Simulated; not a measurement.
# C₃H₁₂BNSi: single points with varied inputs, part 2 of 2

Gaussian basis; the settings change from run to run. The steps go on from the part before.

**6. rPW86-PBE/pcseg-2**

This run has charge +1, multiplicity 2, finite nuclei, D4 dispersion.

The input, in.yaml:

```yaml
crystal:
  periodic: [false, false, false]
  atoms:
    - {symbol: B, position_ang: [-0.973092, -0.066783, 1.856600]}
    - {symbol: N, position_ang: [-0.031222, -0.504254, 0.928429]}
    - {symbol: C, position_ang: [1.103063, -1.323492, 1.339630]}
    - {symbol: Si, position_ang: [-0.092404, -0.114521, -0.790475]}
    - {symbol: C, position_ang: [1.343096, 0.994622, -1.235960]}
    - {symbol: C, position_ang: [-1.713080, 0.663763, -1.265919]}
    - {symbol: H, position_ang: [-1.892892, 0.611642, 1.499566]}
    - {symbol: H, position_ang: [-0.851079, -0.375532, 3.010587]}
    - {symbol: H, position_ang: [2.052586, -0.805417, 1.171459]}
    - {symbol: H, position_ang: [1.025992, -1.556084, 2.402007]}
    - {symbol: H, position_ang: [1.133039, -2.262768, 0.778170]}
    - {symbol: H, position_ang: [0.077093, -1.413324, -1.507865]}
    - {symbol: H, position_ang: [1.269084, 1.951683, -0.712762]}
    - {symbol: H, position_ang: [2.303045, 0.540824, -0.979444]}
    - {symbol: H, position_ang: [1.350269, 1.195831, -2.310638]}
    - {symbol: H, position_ang: [-1.847599, 1.638509, -0.793032]}
    - {symbol: H, position_ang: [-2.558466, 0.031798, -0.987976]}
    - {symbol: H, position_ang: [-1.735134, 0.805002, -2.350379]}
basis:
  gaussian: {orbitals: pcseg-2, nuclear_model: gaussian}
total_charge: 1
magnetization: {spin_polarized: true, initial_magnetization: 1}
hamiltonian: {xc: {name: rPW86-PBE}, dispersion: d4}
output: {forces: true}
```

Started as:

```console
> dft run in.yaml --threads 4 --pin off --events-out ev --progress --plain --max-ram 11315MiB
```

What it wrote (excerpt; [...] marks lines left out):

```text
Functional definition: rPW86-PBE
  name "rPW86-PBE"
  cite "Murray, Lee & Langreth, J. Chem. Theory Comput. 5, 2754 (2009) doi:10.1021/ct900365q"
  cite "Perdew, Burke & Ernzerhof, Phys. Rev. Lett. 77, 3865 (1996) doi:10.1103/PhysRevLett.77.3865"
  parent pbe
[...]
1692 factors; their error is unknown
[...]
mean field -13366.97099035 eV, -491.2271234370 hartree, gradient 1.1e-5 eV, S^2 0.752968; 8 other end points of the search recorded, 0 dependent functions left out
[...]
reference -13366.97114813 eV, -491.2271292352 hartree; 28, 27 occupied and 324, 325 virtual orbitals, 1692 factors
Total energy: -13367.39108393 eV, -491.2425615914 hartree
Atom 0 at    -0.973092    -0.066783     1.856600 Å, force    -2.225426     1.046806     2.372074 eV/Å
Atom 1 at    -0.031222    -0.504254     0.928429 Å, force     2.451723    -1.101070    -1.446599 eV/Å
[...]
Atom 8 at     2.052586    -0.805417     1.171459 Å, force     0.193935     0.112698    -0.207349 eV/Å
Atom 9 at     1.025992    -1.556084     2.402007 Å, force     0.015585     0.004549     0.044731 eV/Å
Atom 10 at     1.133039    -2.262768     0.778170 Å, force     0.078448    -0.070228    -0.241222 eV/Å
Atom 11 at     0.077093    -1.413324    -1.507865 Å, force     0.294585    -0.126248     0.150225 eV/Å
Atom 12 at     1.269084     1.951683    -0.712762 Å, force    -0.194902     0.016303     0.104446 eV/Å
Atom 13 at     2.303045     0.540824    -0.979444 Å, force    -0.008676    -0.258093     0.113988 eV/Å
Atom 14 at     1.350269     1.195831    -2.310638 Å, force    -0.336182    -0.193567    -0.110323 eV/Å
Atom 15 at    -1.847599     1.638509    -0.793032 Å, force    -0.065674     0.104416    -0.013618 eV/Å
Atom 16 at    -2.558466     0.031798    -0.987976 Å, force    -0.051938    -0.109534     0.032488 eV/Å
Atom 17 at    -1.735134     0.805002    -2.350379 Å, force     0.077587    -0.016621    -0.082943 eV/Å
Dipole moment:     0.369443    -0.093890     0.036720 e Å
```

It took 28 s on 4 threads of Arm Neoverse V2, shared host; peak memory 1 GiB.

Largest force 3.417 eV/Å, ⟨S²⟩ 0.753.

**7. revPBE0/ANO-RCC-VTZP**

Options: atoms shaken by 0.03 Å, density fitting with def2-universal-jkfit, D3(BJ) dispersion, the search for lower states set to light.

The input, in.yaml:

```yaml
crystal:
  periodic: [false, false, false]
  atoms:
    - {symbol: B, position_ang: [-0.969027, -0.042494, 1.818838]}
    - {symbol: N, position_ang: [-0.054295, -0.423066, 0.898005]}
    - {symbol: C, position_ang: [1.101980, -1.328284, 1.319790]}
    - {symbol: Si, position_ang: [-0.065079, -0.122857, -0.768215]}
    - {symbol: C, position_ang: [1.285987, 0.961361, -1.229761]}
    - {symbol: C, position_ang: [-1.698119, 0.672892, -1.245111]}
    - {symbol: H, position_ang: [-1.891378, 0.633892, 1.446515]}
    - {symbol: H, position_ang: [-0.826320, -0.370169, 3.068542]}
    - {symbol: H, position_ang: [2.028491, -0.825059, 1.133225]}
    - {symbol: H, position_ang: [1.020234, -1.564833, 2.383058]}
    - {symbol: H, position_ang: [1.082626, -2.287630, 0.785487]}
    - {symbol: H, position_ang: [0.064682, -1.466300, -1.531313]}
    - {symbol: H, position_ang: [1.249035, 1.989756, -0.757691]}
    - {symbol: H, position_ang: [2.308056, 0.526625, -0.986140]}
    - {symbol: H, position_ang: [1.340108, 1.129961, -2.298261]}
    - {symbol: H, position_ang: [-1.872956, 1.661457, -0.795958]}
    - {symbol: H, position_ang: [-2.524548, 0.038009, -0.967486]}
    - {symbol: H, position_ang: [-1.741984, 0.793658, -2.270429]}
basis:
  gaussian: {orbitals: ANO-RCC-VTZP, fitting: {mean_field: def2-universal-jkfit}}
hamiltonian: {xc: {name: revPBE0}, dispersion: d3bj}
scf: {lower_state_search: light}
output: {forces: true}
```

Same command.

What it wrote (excerpt; [...] marks lines left out):

```text
Functional definition: revPBE0
  name "revPBE0"
  cite "Zhang & Yang, Phys. Rev. Lett. 80, 890 (1998) doi:10.1103/PhysRevLett.80.890"
  cite "Adamo & Barone, J. Chem. Phys. 110, 6158 (1999) doi:10.1063/1.478522"
  cite "Perdew, Burke & Ernzerhof, Phys. Rev. Lett. 77, 3865 (1996) doi:10.1103/PhysRevLett.77.3865"
[...]
721 factors; integrals over basis functions are off by at most 9.2e-1 eV
[...]
mean field -13369.79643220 eV, -491.3309565100 hartree, gradient 7.0e-5 eV, S^2 0.000000; 0 other end points of the search recorded, 0 dependent functions left out
[...]
reference -13369.79650591 eV, -491.3309592188 hartree; 28, 28 occupied and 324, 324 virtual orbitals, 721 factors
Total energy: -13370.71550281 eV, -491.3647317318 hartree
Relativity: scalar
Atom 0 at    -0.969027    -0.042494     1.818838 Å, force    -1.209545     0.423270     2.619537 eV/Å
[...]
Atom 8 at     2.028491    -0.825059     1.133225 Å, force     0.645070     0.220737    -0.112103 eV/Å
Atom 9 at     1.020234    -1.564833     2.383058 Å, force    -0.055598     0.254245    -0.107066 eV/Å
Atom 10 at     1.082626    -2.287630     0.785487 Å, force    -0.066831     0.327487    -0.132123 eV/Å
Atom 11 at     0.064682    -1.466300    -1.531313 Å, force     0.000737     0.722022     0.510866 eV/Å
Atom 12 at     1.249035     1.989756    -0.757691 Å, force    -0.091757    -1.152477    -0.327587 eV/Å
Atom 13 at     2.308056     0.526625    -0.986140 Å, force    -1.131698     0.466829    -0.081388 eV/Å
Atom 14 at     1.340108     1.129961    -2.298261 Å, force    -0.195458     0.016912    -0.400478 eV/Å
Atom 15 at    -1.872956     1.661457    -0.795958 Å, force     0.211429    -0.303856     0.028562 eV/Å
Atom 16 at    -2.524548     0.038009    -0.967486 Å, force    -0.348290    -0.261219     0.201615 eV/Å
Atom 17 at    -1.741984     0.793658    -2.270429 Å, force    -0.016274     0.258347    -2.364132 eV/Å
Dipole moment:     0.314718    -0.023351    -0.205961 e Å
```

Run time: 11 s. Hardware: 4 threads of Arm Neoverse V2, shared host; peak memory 1.1 GiB.

Largest force 3.678 eV/Å, dipole 1.81 D.

**8. wPBEh/aug-cc-pVTZ**

This run has finite nuclei.

The input, in.yaml:

```yaml
crystal:
  periodic: [false, false, false]
  atoms:
    - {symbol: B, position_ang: [-0.973092, -0.066783, 1.856600]}
    - {symbol: N, position_ang: [-0.031222, -0.504254, 0.928429]}
    - {symbol: C, position_ang: [1.103063, -1.323492, 1.339630]}
    - {symbol: Si, position_ang: [-0.092404, -0.114521, -0.790475]}
    - {symbol: C, position_ang: [1.343096, 0.994622, -1.235960]}
    - {symbol: C, position_ang: [-1.713080, 0.663763, -1.265919]}
    - {symbol: H, position_ang: [-1.892892, 0.611642, 1.499566]}
    - {symbol: H, position_ang: [-0.851079, -0.375532, 3.010587]}
    - {symbol: H, position_ang: [2.052586, -0.805417, 1.171459]}
    - {symbol: H, position_ang: [1.025992, -1.556084, 2.402007]}
    - {symbol: H, position_ang: [1.133039, -2.262768, 0.778170]}
    - {symbol: H, position_ang: [0.077093, -1.413324, -1.507865]}
    - {symbol: H, position_ang: [1.269084, 1.951683, -0.712762]}
    - {symbol: H, position_ang: [2.303045, 0.540824, -0.979444]}
    - {symbol: H, position_ang: [1.350269, 1.195831, -2.310638]}
    - {symbol: H, position_ang: [-1.847599, 1.638509, -0.793032]}
    - {symbol: H, position_ang: [-2.558466, 0.031798, -0.987976]}
    - {symbol: H, position_ang: [-1.735134, 0.805002, -2.350379]}
basis:
  gaussian: {orbitals: aug-cc-pVTZ, nuclear_model: gaussian}
hamiltonian: {xc: {name: wPBEh}}
```

Same command.

What it wrote (excerpt; [...] marks lines left out):

```text
Functional definition: wPBEh
  name "wPBEh"
  cite "Heyd, Scuseria & Ernzerhof, J. Chem. Phys. 118, 8207 (2003) doi:10.1063/1.1564060"
  cite "Krukau, Vydrov, Izmaylov & Scuseria, J. Chem. Phys. 125, 224106 (2006) doi:10.1063/1.2404663"
  cite "Heyd & Scuseria, J. Chem. Phys. 120, 7274 (2004) doi:10.1063/1.1668634"
  cite "Ernzerhof & Perdew, J. Chem. Phys. 109, 3313 (1998) doi:10.1063/1.476928"
  cite "Perdew, Burke & Ernzerhof, Phys. Rev. Lett. 77, 3865 (1996) doi:10.1103/PhysRevLett.77.3865"
  parent pbe
[...]
2153 factors; their error is unknown
223 factors; integrals over basis functions are off by at most 8.6e-7 eV
[...]
mean field -13345.67387281 eV, -490.4444688033 hartree, gradient 1.2e-5 eV, S^2 0.000000; 0 other end points of the search recorded, 0 dependent functions left out
reference -13345.67395240 eV, -490.4444717278 hartree; 28, 28 occupied and 528, 528 virtual orbitals, 2153 factors
Total energy: -13345.67395240 eV, -490.4444717278 hartree
```

Run time: 15 s. Hardware: 4 threads of Arm Neoverse V2, shared host; peak memory 2.3 GiB.

**9. PBEsol/ANO-RCC-VTZP**

Changes to in.yaml since step 8:

```diff
@@ -22,3 +22,3 @@
 basis:
-  gaussian: {orbitals: aug-cc-pVTZ, nuclear_model: gaussian}
-hamiltonian: {xc: {name: wPBEh}}
+  gaussian: {orbitals: ANO-RCC-VTZP}
+hamiltonian: {xc: {name: PBEsol}}
```

Same command.

What it wrote:

```text
Functional definition: PBEsol
  name "PBEsol"
  cite "Perdew et al., Phys. Rev. Lett. 100, 136406 (2008) doi:10.1103/PhysRevLett.100.136406"
  cite "Perdew, Burke & Ernzerhof, Phys. Rev. Lett. 77, 3865 (1996) doi:10.1103/PhysRevLett.77.3865"
  parent pbesol
  exchange = pbesol_x
  correlation = pbesol_c
2191 factors; their error is unknown
mean field evaluation 1: about -13299.1614 eV, gradient 1.0e2 eV
mean field evaluation 2: about -13249.5787 eV, gradient 1.6e2 eV
mean field evaluation 4: about -13322.6789 eV, gradient 1.6e1 eV
mean field evaluation 8: about -13323.1913 eV, gradient 2.9e-1 eV
mean field evaluation 16: about -13323.1383 eV, gradient 4.0e-4 eV
mean field -13323.13828546 eV, -489.6163012432 hartree, gradient 4.3e-5 eV, S^2 0.000000; 0 other end points of the search recorded, 0 dependent functions left out
reference -13323.13836343 eV, -489.6163041084 hartree; 28, 28 occupied and 324, 324 virtual orbitals, 2191 factors
Total energy: -13323.13836343 eV, -489.6163041084 hartree
Relativity: scalar
```

It took 8.5 s on 4 threads of Arm Neoverse V2, shared host; peak memory 0.91 GiB.

**10. All runs side by side**

```csv
level,charge,multiplicity,geometry,functions,energy (eV),time
HF/ANO-RCC-VTZP,0,1,shaken,352,-13317.914,6 s
SPW92/aug-cc-pVDZ,0,1,relaxed,250,-13269.026,2 s
PBE0/x2c-TZVPPall,0,1,relaxed,365,-13363.969,5 s
r2SCAN/aug-cc-pVDZ,1,2,relaxed,250,-13339.567,40 s
rPW86-PBE/pcseg-2,1,2,relaxed,352,-13367.391,28 s
revPBE0/ANO-RCC-VTZP,0,1,shaken,352,-13370.716,11 s
wPBEh/aug-cc-pVTZ,0,1,relaxed,556,-13345.674,15 s
PBEsol/ANO-RCC-VTZP,0,1,relaxed,352,-13323.138,8.5 s
```

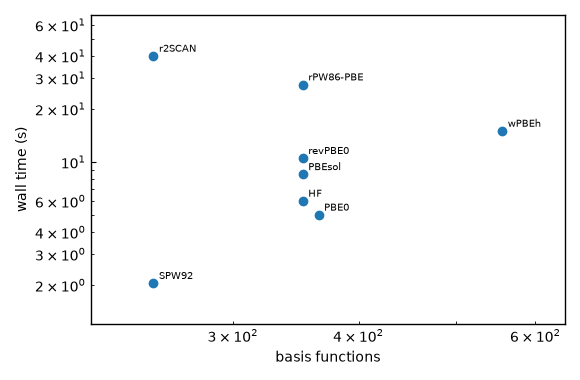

Wall time against the number of basis functions (shared host).

**11. Outcome**

This closing draws on all 2 parts.

```
                                         quantity                     value
                                             runs                         8
                                         quickest    SPW92/aug-cc-pVDZ, 2 s
                                          slowest  r2SCAN/aug-cc-pVDZ, 40 s
spread of total energies, same state and geometry                   94.9 eV
```

r2SCAN/aug-cc-pVDZ took 20 times as long as SPW92/aug-cc-pVDZ. The jobs differ in tasks and options as well as level. The totals spread over 95 eV; they can't be compared across methods or bases. Some of these runs are scalar-relativistic and others not, which shifts the totals of all-electron atoms past neon by several eV an atom and more; core potentials, where a basis has them, take the core out of the total altogether. At the PBE0-D4/def2-TZVP geometry and in the same state, the sound runs without point charges leave forces up to 0.72 eV/Å (SPW92/aug-cc-pVDZ), against 3.7 eV/Å where the atoms were moved.
